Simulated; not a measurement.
Single-point calculation, with input and output: H$_{2}$

The run: single-point calculation of H$_{2}$. Method and program: RKS wB97X-V/def2-TZVPP.

The geometry comes from this level: PBE0-D4/def2-TZVP.

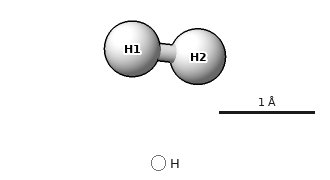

**Figure 1.** The structure (ball-and-stick view, seen at a tilt; atoms are numbered from 1 in the order of the input). Bond lengths as drawn: H–H 0.75 Å.

The input
```yaml
crystal:
  periodic: [false, false, false]
  atoms:
    - {symbol: H, position_ang: [-1.693017, 0.667298, -0.058369]}
    - {symbol: H, position_ang: [-1.834084, -0.026738, 0.176612]}
basis:
  gaussian: {orbitals: def2-TZVPP}
hamiltonian: {xc: {name: wB97X-V}}
```

Run on 8 threads of Arm Neoverse V2, 23 GiB of memory available, shared host.

Command:
```bash
dft run in.yaml --threads 8 --pin off --events-out ev --progress --plain --max-ram 19148MiB
```

Log
```
Functional definition: wB97X-V
  name "wB97X-V"
  cite "Mardirossian & Head-Gordon, Phys. Chem. Chem. Phys. 16, 9904 (2014) doi:10.1039/C3CP54374A"
  cite "Becke, J. Chem. Phys. 107, 8554 (1997) doi:10.1063/1.475007"
  cite "Vydrov & Van Voorhis, J. Chem. Phys. 133, 244103 (2010) doi:10.1063/1.3521275"
  parameter omega = 0.3/bohr
  parameter cx = 0.167
  parameter cx1 = 0.603
  parameter cx2 = 1.194
  parameter css0 = 0.556
  parameter css1 = -0.257
  parameter cos0 = 1.219
  parameter cos1 = -1.850
  parameter b = 6.0
  parameter c = 0.01
  exchange = spin_sum(e_x_unif_sr(omega)*poly(b97_u_x, 1 - cx, cx1, cx2)) + cx*exact_x_sr(omega) + exact_x_lr(omega)
  correlation = spin_sum(e_c_pw_same_spin*poly(b97_u_same, css0, css1))
      + integral(e_c_pw_opposite_spin*poly(b97_u_opposite, cos0, cos1)) + vv10(b, c)
118 factors; their error is unknown
42 factors; integrals over basis functions are off by at most 3.0e-5 eV
mean field evaluation 1: about -31.8868 eV, gradient 2.2e0 eV
mean field evaluation 2: about -31.9003 eV, gradient 3.8e-1 eV
mean field evaluation 4: about -31.9087 eV, gradient 4.2e-1 eV
mean field evaluation 8: about -31.9086 eV, gradient 6.3e-5 eV
mean field -31.90859814 eV, -1.1726193534 hartree, gradient 8.8e-5 eV, S^2 0.000000; 0 other end points of the search recorded, 0 dependent functions left out
reference -31.90859714 eV, -1.1726193166 hartree; 1, 1 occupied and 27, 27 virtual orbitals, 118 factors
Total energy: -31.90859714 eV, -1.1726193166 hartree
```

Results in brief

| quantity | value |
| --- | --- |
| outcome | converged |
| total energy | −31.9086 eV |
| SCF solution under orbital rotations | stable |
| peak memory | 0.51 GiB |

Time and hardware: the wB97X-V/def2-TZVPP run behind this (2 atoms in its input) needed 0.15 s on 8 threads of Arm Neoverse V2. The machine was shared with other jobs. The program was a development build.
